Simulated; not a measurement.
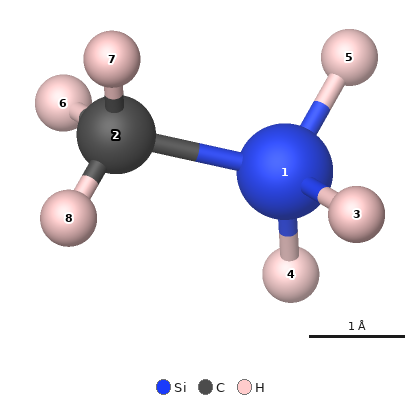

**Figure 1.** The structure (ball-and-stick view, seen at a tilt; atoms are numbered from 1 in the order of the input). Bond lengths as drawn: C–H 1.09 Å, C–Si 1.87 Å and H–Si 1.49 Å.

## Single-point calculation of CH$_{6}$Si

The run: single-point calculation of CH$_{6}$Si. Method and program: RKS BLYP-D4/def2-TZVPP.

The geometry comes from this level: PBE0-D4/def2-TZVP.

The program's output
```
Functional definition: BLYP
  name "BLYP"
  cite "Becke, Phys. Rev. A 38, 3098 (1988) doi:10.1103/PhysRevA.38.3098"
  cite "Lee, Yang & Parr, Phys. Rev. B 37, 785 (1988) doi:10.1103/PhysRevB.37.785"
  parameter beta = 0.0042
  parameter a = 0.04918
  parameter b = 0.132
  parameter c = 0.2533
  parameter d = 0.349
  exchange = b88_x(beta = beta)
  correlation = lyp_c(a = a, b = b, c = c, d = d)
822 factors; their error is unknown
mean field evaluation 1: about -9003.0489 eV, gradient 6.3e1 eV
mean field evaluation 2: about -8989.2418 eV, gradient 8.6e1 eV
mean field evaluation 4: about -9012.2234 eV, gradient 2.8e0 eV
mean field evaluation 8: about -9012.2446 eV, gradient 3.6e-2 eV
mean field evaluation 16: about -9012.2196 eV, gradient 8.3e-5 eV
mean field -9012.21955597 eV, -331.1929599803 hartree, gradient 8.3e-5 eV, S^2 0.000000; 0 other end points of the search recorded, 0 dependent functions left out
reference -9012.21988744 eV, -331.1929721612 hartree; 13, 13 occupied and 144, 144 virtual orbitals, 822 factors
Total energy: -9012.45097334 eV, -331.2014644116 hartree
```

This output came from the following input.

The input
```yaml
crystal:
  periodic: [false, false, false]
  atoms:
    - {symbol: Si, position_ang: [-1.197922, 0.273094, -0.017409]}
    - {symbol: C, position_ang: [-0.434173, -1.257558, 0.739584]}
    - {symbol: H, position_ang: [-0.887240, 0.351533, -1.470663]}
    - {symbol: H, position_ang: [-2.677457, 0.258198, 0.141609]}
    - {symbol: H, position_ang: [-0.672208, 1.501527, 0.637723]}
    - {symbol: H, position_ang: [-0.659688, -1.317340, 1.806516]}
    - {symbol: H, position_ang: [0.651678, -1.246194, 0.622410]}
    - {symbol: H, position_ang: [-0.817709, -2.160867, 0.260305]}
basis:
  gaussian: {orbitals: def2-TZVPP}
hamiltonian: {xc: {name: BLYP}, dispersion: d4}
```

Launch command:
```bash
dft run in.yaml --threads 4 --pin off --events-out ev --progress --plain --max-ram 9574MiB
```

Key numbers

```tsv
quantity	value
outcome	converged
total energy	−9012.4510 eV
mean-field energy	−9012.2199 eV
dispersion energy	−0.2311 eV
SCF solution under orbital rotations	stable
hardware	4 threads of Arm Neoverse V1, 23 GiB of memory available, shared host
wall time	0.7 s (CPU time 2.4 s)
peak memory	0.53 GiB
```
